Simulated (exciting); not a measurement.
Consider LiPF6, space group R-3.

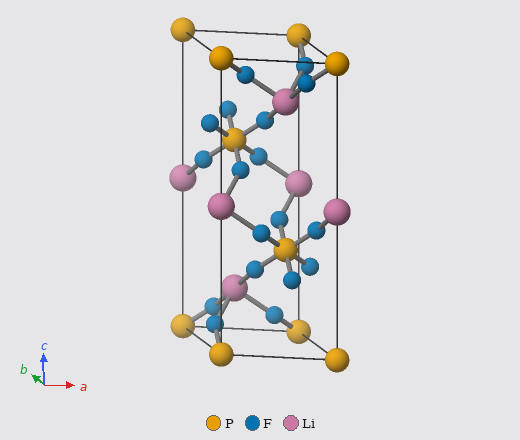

The structure (phosphorus orange, fluorine blue, lithium pink). Bonds to atoms that aren't drawn are left out. Some periodic images of atoms are drawn too.

```xyz
8
Lattice="2.4013 1.3864 4.1538 -2.4013 1.3864 4.1538 0.0000 -2.7727 4.1538" Properties=species:S:1:pos:R:3 pbc="T T T"
P     0.0000    0.0000    0.0000
F     0.5022   -1.5523    5.0858
F     1.0933    1.2111    5.0858
F    -1.5955    0.3412    5.0858
F    -1.0933   -1.2111    7.3755
F     1.5955   -0.3412    7.3755
F    -0.5022    1.5523    7.3755
Li    0.0000    0.0000    6.2307
```

Absorber: atom 2, with 1 P at 1.62 Å and 1 Li at 1.99 Å (bent, 147°, site symmetry 1). Method: exciting, all-electron LAPW+lo, PBEsol, exchange and screened direct term (singlet BSE), 3×3×3 shifted k points, 29 conduction bands, |G+q| up to 3 bohr⁻¹, full RPA screening with nempty = 57, Lorentzian half width 0.45 eV.

What does the F K spectrum look like, and is there a bound core exciton?

Bound core exciton? Yes on this mesh: the first bright state (over 5 % of the brightest) lies at -4.36 eV from the Kohn–Sham onset and at -4.59 eV from the lowest bare transition of its own mesh; weaker or dark states reach down to -4.42 eV. Maxima (height): -4.4 eV (0.87), 0.8 eV (1.00), 2.2 eV (0.48) and 5.2 eV (0.50).

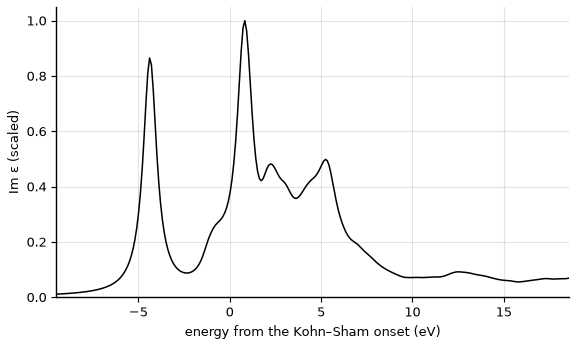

Energy from the Kohn–Sham onset, core level to the lowest empty state found on the meshes used; Im ε in relative units.

With 27 k points the binding energies are rough, and fine structure above the first lines is partly noise of the mesh. Exchange and the short-range direct term aren't converged in the kernel cutoff. The zero comes from the unshifted 3×3×3 ground-state mesh; it is exact only where the band minimum lies on that mesh. The structure is a Materials Project entry, computed there, and may be a hypothetical form.

Wall times in the study that this comes from, which may hold more runs than are used here (exciting, PBEsol, LAPW, LiPF6, 8 atoms, k-mesh 3×3×3), all on 4 MPI ranks of Intel Xeon at 2.70GHz, shared host:

| run | empty bands | runs | wall time |
| --- | --- | --- | --- |
| SCF | – | 2 | 3.1 to 3.3 min each |
| core-level BSE | 29 | 1 | 24 min |

Each time is that of one step. Some steps read the files of earlier runs, which need not all be listed here.

[Banner, clock and machine lines of the logs are left out without a mark of their own.]

[Logs are printed without paths, hosts, clocks, repeated set-up lines and the standing remarks that a program may print on its own settings, such as how far it seeks lower states.]

[Hosts, paths, dates, database ids (printed as entryN), source tags and the programs' standing remarks are cut or masked in the printed files.]
